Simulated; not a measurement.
System: ZnIr.

The calculation's input:

```
crystal:
  lattice:
    - [2.7007, 0.0, 0.0]
    - [-1.35035, 2.338874808, 0.0]
    - [0.0, 0.0, 4.003]
  atoms:
    - { symbol: Zn, position: [0.6666666667, 0.3333333333, 0.5] }
    - { symbol: Ir, position: [0.0, 0.0, 0.0] }
basis:
  ecutwfc: 520.0
kpoints:
  mp_grid: { grid: [18, 18, 12] }
hamiltonian:
  xc: lda
scf:
  occupations: { method: gaussian, width: 0.15 }
output:
  forces: true
  stress: true
  eigenvalues: true
  write_density: true
  write_potential: true
  elf: true
  volumetric_format: npy
```

Launched as:

```sh
dft run input.yaml --threads 1 --pin off --max-ram 2048MiB --backend cpu --events-out ev --progress --plain --runs-dir out
```

Below, planes, directions and counts refer to the conventional cell (a = 2.70 Å, b = 2.70 Å, c = 4.00 Å, α = 90.00°, β = 90.00°, γ = 120.00°).

Space group P-6m2; a structure from a database of computed crystals, not necessarily the ambient phase; computed pressure about 16 GPa in this cell; computed without spin polarisation.

Method: DFT LDA, scalar-relativistic, plane waves, PAW.

**What can the converged valence pseudo-density and electron localisation function tell about the bonding?**

Zn–Ir (2.54 Å): the density is about 0.45 e/Å³ at the midpoint; the ELF is about 0.30 at the midpoint.

**Metal or insulator at this level of theory?**

It is gapless in this calculation (a metal or semimetal).

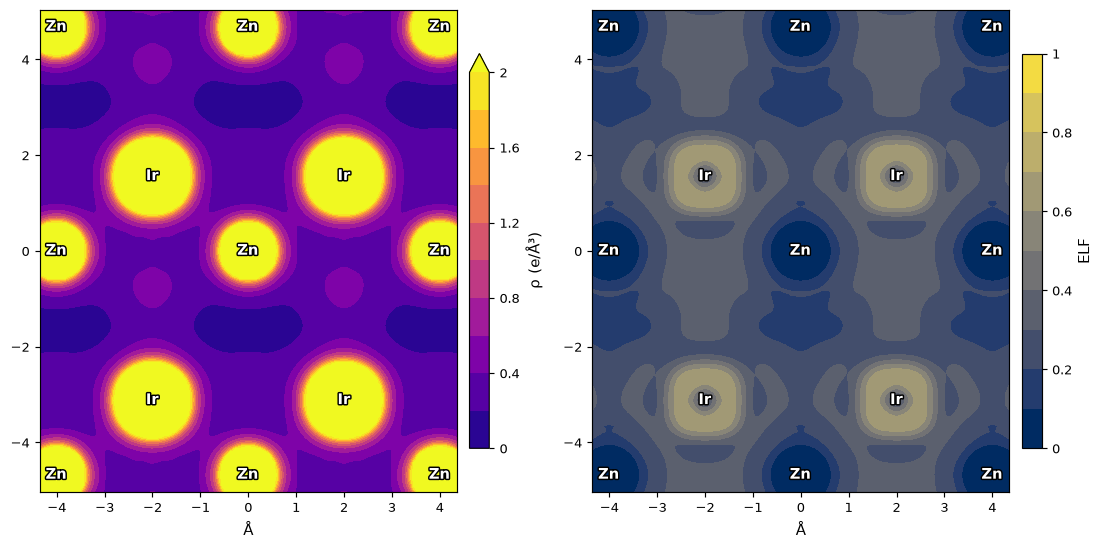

Computed valence pseudo-density and electron localisation function on the (110) plane of the conventional cell, in this order. 

The density is the valence pseudo-density of a PAW calculation; it isn't the true density close to the nuclei.

A run of the LDA single point behind this (2 atoms in its input) took 20 s (wall time) on one thread of Arm Neoverse V1, with a peak memory of 0.43 GiB. The host was shared, and the program was a development build.
